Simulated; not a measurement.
# SnPHO3 (Cc): band gap by G0W0 on PBE, part 2 of 3

How far does one-shot GW move the PBE gap of SnPHO3 (Cc)?

PBE, then G0W0 on it, plane waves, PAW. Known limits of the many-body steps: finite bands, screening cutoff and k mesh; no spin-orbit coupling in G0W0.

So far. Step 3 (The PBE band structure): Over mesh and path the gap is 3.573 eV, from k = (0.100, 0.100, -0.100) to k = (0.000, 0.000, -0.450). The least direct gap found is 3.774 eV, at k = Γ. On the 4×4×6 mesh alone the same run gives 3.596 eV, so that mesh misses an edge of PBE: 3.596 − 3.573 = +0.023 eV.

## (4) G0W0 on the 2×2×4 mesh

G0W0 replaces the xc potential by a self-energy built once from the orbitals of the start. Levels are corrected in the window of bands that the input names, at points of the mesh.

This step: G0W0 on PBE, plane waves, PAW; PAW set soft_1.

File input.yaml:

```yaml
crystal:
  lattice:
    - [3.53785, -6.1734, 0.0]
    - [3.53785, 6.1734, 0.0]
    - [-2.4064519505, 0.0, 4.0161146174]
  atoms:
    - { symbol: Sn, position: [0.0346348397, 0.7576168482, 0.9413116492] }
    - { symbol: Sn, position: [0.7576168482, 0.0346348397, 0.4413116492] }
    - { symbol: H, position: [0.4125363365, 0.3019608886, 0.896928282] }
    - { symbol: H, position: [0.3019608886, 0.4125363365, 0.396928282] }
    - { symbol: P, position: [0.6386177545, 0.3656956079, 0.108934328] }
    - { symbol: P, position: [0.3656956079, 0.6386177545, 0.608934328] }
    - { symbol: O, position: [0.762687513, 0.6070401173, 0.4190579079] }
    - { symbol: O, position: [0.6070401173, 0.762687513, 0.9190579079] }
    - { symbol: O, position: [0.5656347291, 0.1431609431, 0.173991049] }
    - { symbol: O, position: [0.1431609431, 0.5656347291, 0.673991049] }
    - { symbol: O, position: [0.7922713772, 0.3988630448, 0.916646784] }
    - { symbol: O, position: [0.3988630448, 0.7922713772, 0.416646784] }
kpoints:
  mp_grid: { grid: [2, 2, 4] }
hamiltonian:
  xc: pbe
  pseudopotentials: { kind: paw, paw: { folder: soft_1 } }
scf:
  occupations: { method: fixed }
gw:
  n_empty_bands: 806
  ecut_chi: 160.0
  qp_bands: [v4, c4]
  qp_kpoints: band_edges
  screening: { model: contour_deformation }
```

Command:

```sh
$ dft run input.yaml --threads 2 --pin off --max-ram 92160MiB --backend cuda --events-out ev --progress --plain --runs-dir out --devices 1 --max-vram 13GiB
```

Numbers of over 12 decimals in the logs are rounded to 6 here.

Log:

```text
GPUs: using 1 of 1 available (devices: 1).
[...]
GPU FFT provider: cuFFT
GPU libraries: cuBLAS 13.8.2, cuFFT 12.4.0, cuSOLVER 12.3.4
Crystal: 12 atoms, lattice volume = 175.428 Å³
Basis set: ecut = 420 eV, 3423 PW (Γ)
Bands: 50, of which v1, the nominal top of the filled ones, is band 38 counted from 1 (37 counted from 0)
Symmetry: 2 space group operations
[...]
k-points: 9 of 16 (time reversal used)
[...]
GPU buffer pool allocated for 73728 grid points (all kernels)
[...]
SCF iter   1: F=—  HF=-17002.346185 eV  |F-HF|=—  |Δ(HF+E_count)|=         —  Δρ=7.79e-2  dr2=9.51e0  ethr=3.10e-3  ⟨swp⟩=5.0  Hψ=1792  notcnv=0  defer=78
[...]
SCF iter  11: F=-16999.564067 eV  HF=-16999.564067 eV  |F-HF|=4.89e-9  |Δ(HF+E_count)|=   1.71e-8  Δρ=1.84e-6  dr2=6.44e-9  ethr=1.32e-10  ⟨swp⟩=1.8  Hψ=1068  notcnv=0
SCF 1 converged in 11 iterations: F = -16999.564067 eV  dr2 = 6.44e-9
[...]
the band table was solved once the SCF had ended and its energy, with any forces and stress, was formed, with the checks that follow a solve (1846 applications of the Hamiltonian). They found nothing against the state; the energy, forces and stress were not computed again (output.eigenvalues in the input reference)
[...]
G₀W₀ screening: q 1/9
[... further progress lines ...]
[...]
SCF converged after 11 iterations
Free energy (F): -16999.564067 eV
[...]
Internal energy: -16999.564067 eV  (E = F + TS)
E sigma→0 (E₀):  -16999.564067 eV
Fermi energy:    4.551416 eV
[...]
--- Band table (eV; the first three rows and the last of 9) ---
  k-point 0: bands = [... 34 lower, 2.7989, 2.8935, 3.7145, 4.5514, 8.3251, 9.5656, 9.6377, 9.8452, ... 8 higher]
  k-point 1: bands = [... 34 lower, 2.7632, 3.1447, 3.5445, 4.2663, 8.3206, 8.9760, 9.6202, 10.2104, ... 8 higher]
  k-point 2: bands = [... 34 lower, 3.1615, 3.1615, 3.7258, 3.7258, 8.1476, 8.1476, 10.0584, 10.0584, ... 8 higher]
  k-point 8: bands = [... 34 lower, 3.1697, 3.1697, 3.7717, 3.7717, 8.2024, 8.2024, 9.5552, 9.5552, ... 8 higher]
--- G₀W₀: contour deformation, 6 samples at zero and on the imaginary axis and 1 off it, 16 q-points, 806 empty bands' worth ---
  eigenvalues of the whole cell's RPA ε∞ on this k-mesh (on a slab, of 1 + 4πα/V) = 3.2676, 3.3901, 3.4362; static W/v taken at q = 0 is 0.296481
  gw.qp_kpoints: band_edges: 9 of 9 stored k-points solved, in 1 pass; an edge of the gap read off the rows below is read off those points alone
    ik  band        ε_KS         Σx   Σc(E_QP)       V_xc       Z   E_QP_lin       E_QP  E_QP is
     0    35      2.7989   -24.4958     4.0731   -19.1733  0.7575     1.5233     1.5496  root
     0    36      2.8935   -25.5053     4.5330   -19.7891  0.7483     1.6853     1.7103  root
     0    37      3.7145   -21.8878     2.7881   -17.8594  0.7762     2.4526     2.4743  root
     0    38      4.5514   -20.5090     1.8226   -17.5610  0.7885     3.4116     3.4260  root
     0    39      8.3251    -7.6778    -3.6323   -11.9599  0.8204     8.9794     8.9749  root
     0    40      9.5656    -9.4009    -3.7746   -13.9841  0.8047    10.3823    10.3742  root
     0    41      9.6377    -7.0314    -3.9532   -11.6809  0.8138    10.3403    10.3340  root
     0    42      9.8452    -8.6485    -3.8896   -13.3347  0.8047    10.6501    10.6417  root
     1    35      2.7632   -24.7850     4.2344   -19.3138  0.7534     1.4992     1.5264  root
     1    36      3.1447   -25.0706     4.2504   -19.6577  0.7531     1.9591     1.9822  root
     1    37      3.5445   -21.6340     2.7941   -17.6021  0.7753     2.2845     2.3068  root
     1    38      4.2663   -20.5917     2.0124   -17.4231  0.7860     3.0940     3.1102  root
     1    39      8.3206    -8.0308    -3.6471   -12.3324  0.8180     8.9796     8.9750  root
     1    40      8.9760    -7.6172    -3.5878   -11.8324  0.8116     9.6081     9.6034  root
     1    41      9.6202    -8.5132    -3.8786   -13.1867  0.8091    10.4230    10.4151  root
     1    42     10.2104    -8.8604    -3.9017   -13.6165  0.8070    11.0742    11.0648  root
     2    35      3.1615   -24.9994     4.1212   -19.7163  0.7545     1.9769     1.9996  root
     2    36      3.1615   -24.9994     4.1212   -19.7163  0.7545     1.9769     1.9996  root
     2    37      3.7258   -21.1298     2.4844   -17.4457  0.7790     2.5063     2.5262  root
     2    38      3.7258   -21.1298     2.4844   -17.4457  0.7790     2.5063     2.5262  root
     2    39      8.1476    -7.6819    -3.4374   -11.6936  0.8184     8.7253     8.7219  root
     2    40      8.1476    -7.6819    -3.4374   -11.6936  0.8184     8.7253     8.7219  root
     2    41     10.0584    -8.5847    -3.9123   -13.3178  0.8076    10.8879    10.8792  root
     2    42     10.0584    -8.5847    -3.9123   -13.3178  0.8076    10.8879    10.8792  root
     3    35      2.7525   -24.8315     4.2956   -19.2793  0.7537     1.4682     1.4960  root
     3    36      2.9118   -25.7675     4.5504   -20.0459  0.7480     1.7163     1.7407  root
     3    37      3.6609   -20.5330     2.4665   -16.8625  0.7800     2.4369     2.4570  root
     3    38      4.2986   -20.5403     2.0095   -17.3641  0.7866     3.1155     3.1319  root
     3    39      8.8693    -8.5008    -3.7778   -12.9957  0.8147     9.5922     9.5864  root
     3    40      9.1177    -8.2736    -3.7932   -12.7632  0.8143     9.8197     9.8141  root
     3    41      9.5120    -8.3048    -3.8659   -12.9392  0.8075    10.2881    10.2805  root
     3    42     10.1032    -8.0304    -4.0593   -12.8914  0.8088    10.9136    10.9048  root
     4    35      2.8193   -25.0334     4.3648   -19.4562  0.7506     1.5806     1.6069  root
     4    36      2.9946   -25.3506     4.3712   -19.8038  0.7510     1.7950     1.8191  root
     4    37      3.8149   -21.2956     2.5418   -17.5417  0.7794     2.5830     2.6030  root
     4    38      4.2514   -20.6939     2.0943   -17.4524  0.7849     3.0883     3.1044  root
     4    39      8.4867    -7.5396    -3.5539   -11.6986  0.8171     9.0957     9.0918  root
     4    40      8.7083    -7.7557    -3.6689   -12.0536  0.8186     9.3417     9.3373  root
     4    41      9.3486    -8.2089    -3.8400   -12.7858  0.8137    10.0919    10.0856  root
     4    42      9.7209    -8.2129    -3.9054   -12.8829  0.8135    10.4927    10.4855  root
[...]
7    39      8.6428    -7.7299    -3.5636   -11.9194  0.8141     9.2731     9.2686  root
     7    40      8.9349    -8.3070    -3.7045   -12.6915  0.8152     9.6201     9.6149  root
     7    41      9.6310    -8.6103    -3.9302   -13.3464  0.8112    10.4447    10.4368  root
     7    42      9.8328    -9.4333    -3.8189   -14.0801  0.8024    10.6696    10.6606  root
     8    35      3.1697   -24.9908     4.1863   -19.6156  0.7546     1.9568     1.9807  root
     8    36      3.1697   -24.9908     4.1863   -19.6156  0.7546     1.9568     1.9807  root
     8    37      3.7717   -20.8986     2.3159   -17.3880  0.7810     2.5579     2.5770  root
     8    38      3.7717   -20.8986     2.3159   -17.3880  0.7810     2.5579     2.5770  root
     8    39      8.2024    -7.5587    -3.4241   -11.5546  0.8196     8.7776     8.7742  root
     8    40      8.2024    -7.5587    -3.4241   -11.5546  0.8196     8.7776     8.7742  root
     8    41      9.5552    -8.3409    -3.8496   -12.9724  0.8103    10.3448    10.3371  root
     8    42      9.5552    -8.3409    -3.8496   -12.9724  0.8103    10.3448    10.3371  root
```

Wall time 31 s (1 × NVIDIA H100 80GB HBM3 (shared by 6 runs) with 2 threads of AMD EPYC 7R13 (Zen 3), shared host); peak memory 2.3 GiB.

Numbers from this step:

* bands summed: 844
* RPA ε∞ on this mesh (eigenvalues): 3.268, 3.390, 3.436
* plane waves in the screening matrix: 825
* q-points in the mesh: 16
* G0W0 gap over the corrected points: 5.296 eV
* k of the valence top: 0, 0, 0
* k of the conduction bottom: 0, 0, -0.5
* starting gap on the mesh: 3.596 eV
* Z at the valence top: 0.7885
* Z at the conduction bottom: 0.8184
* least direct G0W0 gap over the corrected points: 5.549 eV

Over all 9 irreducible mesh points the G0W0 gap is 5.296 eV, from k = Γ to k = (0.000, 0.000, -0.500). The PBE gap of this run on the mesh is 3.596 eV. The two states that bound the G0W0 gap lie that far apart at the start, so the correction of the gap is 5.296 − 3.596 = +1.700 eV. The start of this run differs from the step before in mesh (4×4×6 and 2×2×4).

Labels follow the order of the start: v1 is the top filled band, c1 the lowest empty one; levels that stay degenerate share a row, the window can cut a multiplet, doubted levels are not marked in this list, bands outside the window were not corrected, and the list may be a part of the corrected levels. The levels before and after the correction (eV, zero at the valence-band top of each column):

```
           conduction bottom  valence top
Kohn-Sham               3.60         0.00
     G0W0               5.30         0.00
```

```
                      level  occupation  energy (eV)
Kohn-Sham              Γ v3           2       -1.658
Kohn-Sham              Γ v2           2       -0.837
Kohn-Sham              Γ v1           2        0.000
Kohn-Sham              Γ c1           0        3.774
Kohn-Sham              Γ c2           0        5.014
Kohn-Sham              Γ c3           0        5.086
Kohn-Sham     (0 0 -0.5) v3           2       -1.390
Kohn-Sham  (0 0 -0.5) v2-v1           2       -0.826
Kohn-Sham  (0 0 -0.5) c1-c2           0        3.596
Kohn-Sham     (0 0 -0.5) c3           0        5.507
     G0W0              Γ v3           2       -1.716
     G0W0              Γ v2           2       -0.952
     G0W0              Γ v1           2        0.000
     G0W0              Γ c1           0        5.549
     G0W0              Γ c2           0        6.948
     G0W0              Γ c3           0        6.908
     G0W0     (0 0 -0.5) v3           2       -1.426
     G0W0  (0 0 -0.5) v2-v1           2       -0.900
     G0W0  (0 0 -0.5) c1-c2           0        5.296
     G0W0     (0 0 -0.5) c3           0        7.453
```

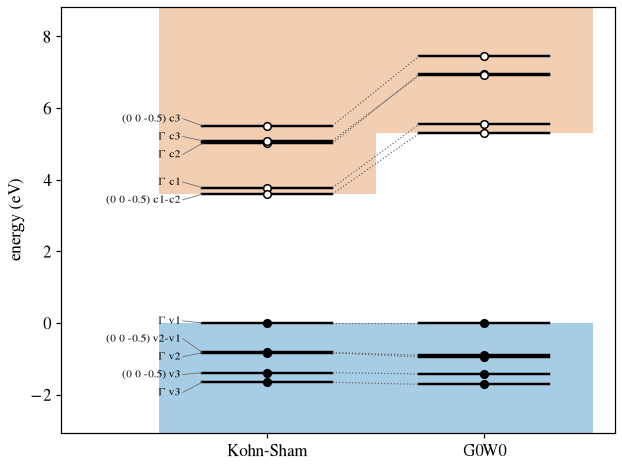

Levels before and after the correction. Shaded: valence and conduction bands. Filled marks are occupied levels, open marks empty ones.

The parts of the quasiparticle energy for the two states that bound the G0W0 gap, in eV on the run's own scale (QP = start + Σx + Σc − Vxc, with Σc at the quasiparticle energy):

```
             edge                       k  band  start       Σx      Σc      Vxc      Z     QP
      valence top                       Γ    38  4.551  −20.509   1.823  −17.561  0.788  3.426
conduction bottom  (0.000, 0.000, -0.500)    39  8.148   −7.682  −3.437  −11.694  0.818  8.722
```

(Part 2 of 3 ends here.)

[Paths, hosts, dates, memory and timing lines, banners, echoed tables and standing remarks are left out of the program output.]

[Logs are printed without paths, hosts, clocks, repeated set-up lines and the standing remarks that a program may print on its own settings, such as how far it seeks lower states.]

[Runs of the session that timed out or met a known fault of the program may be left out.]

[Cells called generated may have been cut or substituted from an entry of the Crystallography Open Database or the Materials Project.]

[Hosts, paths, dates, database ids (printed as entryN), source tags and the programs' standing remarks are cut or masked in the printed files.]

[Where an RPA ε∞ is given, it is that of the G0W0 mesh and is not shown converged in it. Names of k-points follow the symmetry that the program found, which can be lower than the space group named. Band edges on a path are those of the sampled points; other points can move an edge, and change direct to indirect where valleys lie close.]

[Hybrid gaps are those of their k-mesh and are not shown converged in it.]
